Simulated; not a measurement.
**Cost against accuracy in the optics of Li2SiPbS4**

Settings are changed, step by step, from a base run on Li2SiPbS4.

Method: DFT, PBE, plane-wave PAW, default files, scalar-relativistic, independent-particle optical response without local fields.

## 1. Set-up

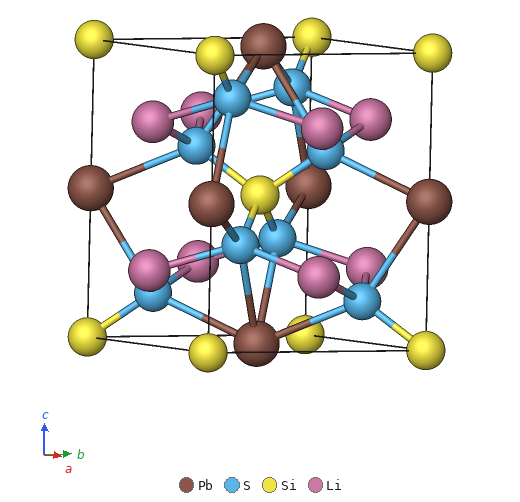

The starting structure, seen slightly off an axis (lead brown, sulfur blue, silicon yellow, lithium pink). This picture shows the conventional cell, with its axes. Bonds to atoms that aren't drawn are left out. Some periodic images of atoms are drawn too.

As a file:

```cif
data_structure
_symmetry_space_group_name_H-M 'I-42m'
_symmetry_Int_Tables_number 121
_cell_length_a 6.4618
_cell_length_b 6.4618
_cell_length_c 7.7333
_cell_angle_alpha 90.000
_cell_angle_beta 90.000
_cell_angle_gamma 90.000
_cell_volume 322.90
loop_
_atom_site_label
_atom_site_type_symbol
_atom_site_symmetry_multiplicity
_atom_site_Wyckoff_symbol
_atom_site_fract_x
_atom_site_fract_y
_atom_site_fract_z
_atom_site_occupancy
Pb1 Pb 2 b 0.00000 0.00000 0.50000 1
S1 S 8 i 0.30909 0.69091 0.34310 1
Si1 Si 2 a 0.00000 0.00000 0.00000 1
Li1 Li 4 d 0.50000 0.00000 0.25000 1
```

## 2. Spectrum

The spectrum is a sum over vertical transitions between filled and empty bands at the fixed density, so many empty bands are needed.

Contents of input.yaml:

```yaml
crystal:
  lattice:
    - [-3.2309, 3.2309, 3.86665]
    - [3.2309, -3.2309, 3.86665]
    - [3.2309, 3.2309, -3.86665]
  atoms:
    - { symbol: Pb, position: [0.5, 0.5, 0.0] }
    - { symbol: S, position: [0.03401, 0.65219, 0.0] }
    - { symbol: S, position: [0.96599, 0.96599, 0.61818] }
    - { symbol: S, position: [0.65219, 0.03401, 0.0] }
    - { symbol: S, position: [0.34781, 0.34781, 0.38182] }
    - { symbol: Si, position: [0.0, 0.0, 0.0] }
    - { symbol: Li, position: [0.25, 0.75, 0.5] }
    - { symbol: Li, position: [0.75, 0.25, 0.5] }
kpoints:
  mp_grid: { grid: [5, 5, 5] }
scf:
  occupations: { method: fixed }
hamiltonian:
  xc: pbe
  pseudopotentials: { kind: paw }
output:
  optics:
    e_range: [0, 14]
    de: 0.05
    sigma: 0.1
    nscf_kmesh: { grid: [6, 6, 6] }
    bands: { spectra_wanted_up_to: 14 }
```

Launch:

```console
> dft run input.yaml --threads 4 --pin off --max-ram 8192MiB --backend cpu --events-out ev --progress --plain --runs-dir out
```

Numbers of over 12 decimals in the logs are rounded to 6 here.

The program printed:

```text
[...]
Crystal: 8 atoms, lattice volume = 161.451 Å³
Basis set: ecut = 420 eV, 3117 PW (Γ)
Bands: 32, of which v1, the nominal top of the filled ones, is band 24 counted from 1 (23 counted from 0)
[...]
Space group: I-42m (ITA 121), of the structure as read, at distance tolerance 5.4e-5 Å
k-points: 18 of 125 (time reversal used)
[...]
preconditioner: auto → Resta (q_TF=auto, 2.229 Å⁻¹)  ε∞=3.5  [insulator: Δε(μ)=2.438 eV  Ē_g=12.215 eV  n_scr=26 (ndim 8)  ℏωp=19.4 eV  f_vac=0.005  ε∞_Penn≈3.5]
[...]
SCF 1 converged in 9 iterations: F = -16567.460927 eV  dr2 = 4.30e-12
[...]
SCF converged after 9 iterations
Free energy (F): -16567.460927 eV
[...]
Fermi energy:    5.033206 eV
[...]
(head of the table of spectra)
# eps_inf(xx yy zz) = 7.637246 7.637246 7.738466
# eps_inf_bands = all
# eps_inf_summed_bands(xx yy zz) = 7.581677 7.581677 7.681535
# eps_inf_completed(xx yy zz) = 7.637246 7.637246 7.738466
# k_sum = mesh_cells
# eps2_relative_error = 0.0006
# eps_inf_relative_error = 0.0038
# f_sum_n_eff(xx yy zz) = 34.151969 34.151969 33.954968 of n_electrons = 48.000000
# f_sum_n_eff_momentum_only(xx yy zz) = 38.292071 38.292071 38.171631
# n_bands = 71
# n_bands_set_by = photon_energy
# valid_up_to_ev = 19.928639
# evaluated_top_ev = 66.100000
# all_electron_strengths = true
# band_completion = completed
# lanczos_steps = 7
# wanted_up_to_ev = 14.000000
# change_inside_cells = 0.0001 (estimated)
```

Wall time 59 s (4 threads of Arm Neoverse V2, shared host); peak memory 1.5 GiB.

This step gave:

| Quantity | Value |
| --- | --- |
| electronic dielectric constant ε∞, mean over x, y and z (by symmetry where fewer were run) | 7.671 |
| absorption onset, first axis (α over 10⁴ cm⁻¹, or the direct gap if that lies higher) | 2.438 eV |
| main peak of Im epsilon, first axis | 3.394 eV |
| photocurrent from vertical transitions in a film 500 nm thick on a perfect mirror (two passes), AM1.5G, no front reflection, all carriers collected | 6.984 mA/cm² |
| least direct gap on the mesh | 2.438 eV |
| bands summed | 71 |
| spectra valid up to | 19.93 eV |
| program's estimate of the k-sum error in Im epsilon | 0.06 % |
| electrons in the f-sum | 34.15 |

The Im ε has structure finer than the step of the table below, so its rows give means over 1 eV, whole bins alone (the curve runs from 0 to 14 eV). Peaks (eV: height): E ∥ x or y 3.4: 11.1, 4.2: 9.47, 6.7: 8.68; E ∥ z 3.5: 12.3, 5.5: 8.74.

The Im ε by photon energy; means over each step:

| photon energy (eV) | E ∥ x or y | E ∥ z |
| --- | --- | --- |
| 1 | 0 | 0 |
| 2 | 0.395 | 0.209 |
| 3 | 7.70 | 6.93 |
| 4 | 8.23 | 9.69 |
| 5 | 6.12 | 7.09 |
| 6 | 6.61 | 7.89 |
| 7 | 7.82 | 7.08 |
| 8 | 5.14 | 5.10 |
| 9 | 4.59 | 3.60 |
| 10 | 3.44 | 2.84 |
| 11 | 2.28 | 1.59 |
| 12 | 1.38 | 1.33 |
| 13 | 0.909 | 1.14 |

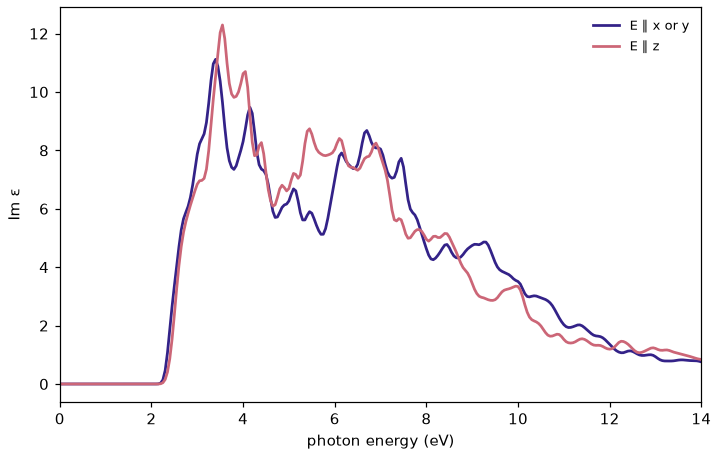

Im ε, plotted against photon energy.

## 3. Functional LDA

Another local or semilocal functional on the same cell shows how much of the result is the choice of functional.

This step: DFT, LDA, plane-wave PAW, default files, scalar-relativistic, independent-particle optical response without local fields.

input.yaml: that of step 2 with these lines changed.

```diff
@@ -19,3 +19,3 @@
 hamiltonian:
-  xc: pbe
+  xc: lda
   pseudopotentials: { kind: paw }
```

The program printed:

```text
[...]
Crystal: 8 atoms, lattice volume = 161.451 Å³
Basis set: ecut = 420 eV, 3117 PW (Γ)
Bands: 32, of which v1, the nominal top of the filled ones, is band 24 counted from 1 (23 counted from 0)
[...]
k-points: 18 of 125 (time reversal used)
[...]
SCF 1 converged in 10 iterations: F = -16100.174951 eV  dr2 = 3.15e-13
[...]
SCF converged after 10 iterations
Free energy (F): -16100.174951 eV
[...]
Fermi energy:    4.794250 eV
[...]
(head of the table of spectra)
# eps_inf(xx yy zz) = 8.176849 8.176849 8.314170
# eps_inf_bands = all
# eps_inf_summed_bands(xx yy zz) = 8.120621 8.120621 8.256587
# eps_inf_completed(xx yy zz) = 8.176849 8.176849 8.314170
# k_sum = mesh_cells
# eps2_relative_error = 0.0006
# eps_inf_relative_error = 0.0037
# f_sum_n_eff(xx yy zz) = 34.118809 34.118809 33.922856 of n_electrons = 48.000000
# f_sum_n_eff_momentum_only(xx yy zz) = 38.428770 38.428770 38.311769
# n_bands = 71
# n_bands_set_by = photon_energy
# valid_up_to_ev = 19.746779
# evaluated_top_ev = 64.850000
# all_electron_strengths = true
# band_completion = completed
# lanczos_steps = 8
# wanted_up_to_ev = 14.000000
# change_inside_cells = 0.0001 (estimated)
```

Elapsed: 58 s, on 4 threads; peak memory 1.5 GiB; 3.7 min of CPU time.

Read-outs, printed or worked out from the files:

- electronic dielectric constant ε∞, mean over x, y and z (by symmetry where fewer were run): 8.223
- absorption onset, first axis (α over 10⁴ cm⁻¹, or the direct gap if that lies higher): 2.257 eV
- main peak of Im epsilon, first axis: 3.228 eV
- photocurrent from vertical transitions in a film 500 nm thick on a perfect mirror (two passes), AM1.5G, no front reflection, all carriers collected: 9.641 mA/cm²
- least direct gap on the mesh: 2.257 eV
- spectra valid up to: 19.75 eV
- electrons in the f-sum: 34.12

The Im ε, E ∥ x or y has structure finer than the step of the table below, so its rows give means over 0.5 eV, whole bins alone (the curve runs from 0 to 14 eV). Peaks (eV: height): base run 3.40: 11.1, 4.15: 9.47, 6.70: 8.68; functional LDA 3.25: 11.6, 4.00: 9.97, 6.50: 8.69.

The runs together, line E ∥ x or y. Table of Im ε, E ∥ x or y by photon energy; means over each step:

| photon energy (eV) | base run | functional LDA |
| --- | --- | --- |
| 1.5 | 0 | 0 |
| 2.0 | 0.0106 | 0.395 |
| 2.5 | 3.21 | 5.38 |
| 3.0 | 7.64 | 9.55 |
| 3.5 | 9.64 | 9.06 |
| 4.0 | 8.36 | 8.88 |
| 4.5 | 6.93 | 6.64 |
| 5.0 | 6.23 | 6.46 |
| 5.5 | 5.57 | 5.97 |
| 6.0 | 6.79 | 7.84 |
| 6.5 | 7.87 | 8.17 |
| 7.0 | 7.81 | 7.53 |
| 7.5 | 6.86 | 6.41 |
| 8.0 | 4.80 | 4.60 |
| 8.5 | 4.53 | 4.50 |
| 9.0 | 4.68 | 4.73 |
| 9.5 | 4.26 | 3.80 |
| 10.0 | 3.42 | 3.17 |
| 10.5 | 2.92 | 2.73 |
| 11.0 | 2.15 | 2.07 |
| 11.5 | 1.85 | 1.77 |
| 12.0 | 1.36 | 1.24 |
| 12.5 | 1.06 | 1.04 |
| 13.0 | 0.908 | 0.842 |
| 13.5 | 0.807 | 0.784 |

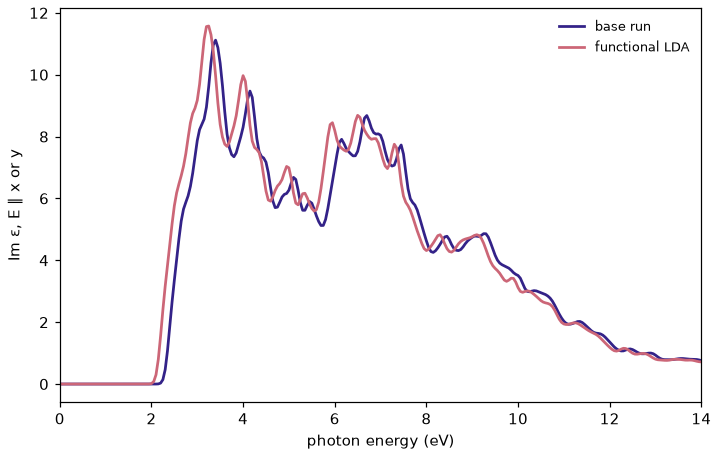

Im ε, E ∥ x or y against photon energy.

ε∞ goes from 7.67 to 8.22, the least direct gap goes from 2.44 to 2.26 eV, the onset goes from 2.44 to 2.26 eV and the main peak goes from 3.39 to 3.23 eV, at about the same cost.

## 4. Functional r2SCAN

Against step 2, at the same geometry, the functional and the cutoff change.

One rung up from the GGA: a meta-GGA.

This step: DFT, r2SCAN, plane-wave PAW, default files, scalar-relativistic, independent-particle optical response without local fields.

input.yaml: that of step 3 with these lines changed.

```diff
@@ -19,3 +19,3 @@
 hamiltonian:
-  xc: lda
+  xc: r2scan
   pseudopotentials: { kind: paw }
```

Total energies of two functionals don't compare. The cutoff isn't typed and follows the default for these files.

The program printed:

```text
[...]
Crystal: 8 atoms, lattice volume = 161.451 Å³
Basis set: ecut = 500 eV, 4083 PW (Γ), exchange–correlation on 180×180×180 points (64 copies of the dense FFT grid, shifted against one another)
Bands: 32, of which v1, the nominal top of the filled ones, is band 24 counted from 1 (23 counted from 0)
[...]
k-points: 18 of 125 (time reversal used)
[...]
SCF 1 converged in 9 iterations: F = -16602.194172 eV  dr2 = 5.91e-12
[...]
SCF converged after 9 iterations
Free energy (F): -16602.194172 eV
[...]
Fermi energy:    4.809001 eV
[...]
(head of the table of spectra)
# eps_inf(xx yy zz) = 6.686565 6.686565 6.770452
# eps_inf_bands = all
# eps_inf_summed_bands(xx yy zz) = 6.633352 6.633352 6.716039
# eps_inf_completed(xx yy zz) = 6.686565 6.686565 6.770452
# k_sum = mesh_cells
# eps2_relative_error = 0.0006
# eps_inf_relative_error = 0.0038
# f_sum_n_eff(xx yy zz) = 35.864565 35.864565 35.669780 of n_electrons = 48.000000
# f_sum_n_eff_momentum_only(xx yy zz) = 36.344543 36.344543 36.226729
# n_bands = 71
# n_bands_set_by = photon_energy
# valid_up_to_ev = 21.059250
# evaluated_top_ev = 68.650000
# all_electron_strengths = true
# band_completion = completed
# lanczos_steps = 8
# wanted_up_to_ev = 14.000000
# change_inside_cells = 0.0001 (estimated)
```

It took 92 s on 4 threads; peak memory 2 GiB; 5.9 min of CPU time.

Numbers from this step:

| Quantity | Value |
| --- | --- |
| electronic dielectric constant ε∞, mean over x, y and z (by symmetry where fewer were run) | 6.715 |
| absorption onset, first axis (α over 10⁴ cm⁻¹, or the direct gap if that lies higher) | 2.821 eV |
| main peak of Im epsilon, first axis | 3.810 eV |
| photocurrent from vertical transitions in a film 500 nm thick on a perfect mirror (two passes), AM1.5G, no front reflection, all carriers collected | 2.950 mA/cm² |
| least direct gap on the mesh | 2.821 eV |
| spectra valid up to | 21.06 eV |
| electrons in the f-sum | 35.86 |

The Im ε, E ∥ x or y has structure finer than the step of the table below, so its rows give means over 1 eV, whole bins alone (the curve runs from 0 to 14 eV). Peaks (eV: height): base run 3.4: 11.1, 4.2: 9.47, 6.7: 8.68; functional r2SCAN 3.8: 9.85, 4.5: 8.45, 7.2: 7.95.

The runs together, line E ∥ x or y. The Im ε, E ∥ x or y by photon energy; means over each step:

| photon energy (eV) | base run | functional r2SCAN |
| --- | --- | --- |
| 1 | 0 | 0 |
| 2 | 0.395 | 2.0e-5 |
| 3 | 7.70 | 3.65 |
| 4 | 8.23 | 7.89 |
| 5 | 6.12 | 6.31 |
| 6 | 6.61 | 5.20 |
| 7 | 7.82 | 7.26 |
| 8 | 5.14 | 6.46 |
| 9 | 4.59 | 4.31 |
| 10 | 3.44 | 4.31 |
| 11 | 2.28 | 2.97 |
| 12 | 1.38 | 1.85 |
| 13 | 0.909 | 1.18 |

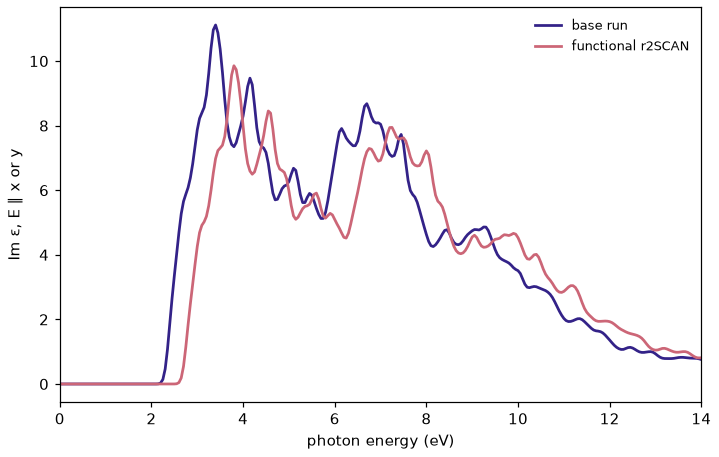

Im ε, E ∥ x or y, plotted against photon energy.

ε∞ goes from 7.67 to 6.71, the least direct gap goes from 2.44 to 2.82 eV, the onset goes from 2.44 to 2.82 eV and the main peak goes from 3.39 to 3.81 eV, at 1.6 times the base run's time.

## 5. Static response with local fields, r2SCAN

A static field by perturbation theory: the induced potential is included, and the Born charges come with it.

This step: DFT, r2SCAN, plane-wave PAW, default files, scalar-relativistic, static field response by perturbation theory with local fields.

input.yaml: that of step 4 with these lines changed.

```diff
@@ -21,8 +21,2 @@
   pseudopotentials: { kind: paw }
-output:
-  optics:
-    e_range: [0, 14]
-    de: 0.05
-    sigma: 0.1
-    nscf_kmesh: { grid: [6, 6, 6] }
-    bands: { spectra_wanted_up_to: 14 }
+dielectric: {}
```

The program printed:

```text
[...]
Crystal: 8 atoms, lattice volume = 161.451 Å³
Basis set: ecut = 500 eV, 4083 PW (Γ), exchange–correlation on 180×180×180 points (64 copies of the dense FFT grid, shifted against one another)
Bands: 32, of which v1, the nominal top of the filled ones, is band 24 counted from 1 (23 counted from 0)
[...]
k-points: 63 of 125 (irreducible under 1 space group operation, time reversal used)
[...]
SCF 1 converged in 9 iterations: F = -16602.194172 eV  dr2 = 6.22e-12
[...]
DFPT response loops at Γ: preconditioner auto → none (the input reference at scf.mixing.eps_inf says where Resta's filter doesn't serve); β = 0.50; Broyden in place of MSR1
[...]
Bands: 25, of which v1, the nominal top of the filled ones, is band 24 counted from 1 (23 counted from 0)
k-points: 28 of 216 (time reversal used)
[...]
SCF 1 converged in 4 iterations: F = -16602.134695 eV  dr2 = 1.21e-8
[...]
SCF converged after 9 iterations
Free energy (F): -16602.194172 eV
[...]
Fermi energy:    4.809001 eV
[...]
ε∞ (high-frequency dielectric tensor):
[...]
solved inside a basis spanned on kpoints, on 6×6×6 k-points, its susceptibility summed on 10×10×10: ε∞ is read to err by 2.8e-2, Z* by 3.0e-2 e (field_mesh: kpoints solves on kpoints); Z* is corrected for what the basis lacks
```

It took 2.4 min on 4 threads; peak memory 3 GiB; 9.1 min of CPU time.

Read-outs, printed or worked out from the files:

```
electronic dielectric constant ε∞, mean over x, y and z (by symmetry where fewer were run) : 6.452
```

ε∞ with local fields:

```
6.39 0.00 0.00
0.00 6.39 0.00
0.00 0.00 6.58
```

Diagonal elements. Born, by row:

| atom | Z*xx (e) | Z*yy (e) | Z*zz (e) |
| --- | --- | --- | --- |
| Pb1 | 4.122 | 4.122 | 4.726 |
| S2 | -2.362 | -2.362 | -2.3 |
| S3 | -2.362 | -2.362 | -2.3 |
| S4 | -2.362 | -2.362 | -2.3 |
| S5 | -2.362 | -2.362 | -2.3 |
| Si6 | 2.937 | 2.937 | 2.887 |
| Li7 | 1.194 | 1.194 | 0.794 |
| Li8 | 1.194 | 1.194 | 0.794 |

The principal values of the ε∞ with local fields are 6.39, 6.39 and 6.58.

[end of part 1 of 2]

[Logs are printed without paths, hosts, clocks, repeated set-up lines and the standing remarks that a program may print on its own settings, such as how far it seeks lower states.]

[Hosts, paths, dates, database ids (printed as entryN), source tags and the programs' standing remarks are cut or masked in the printed files.]
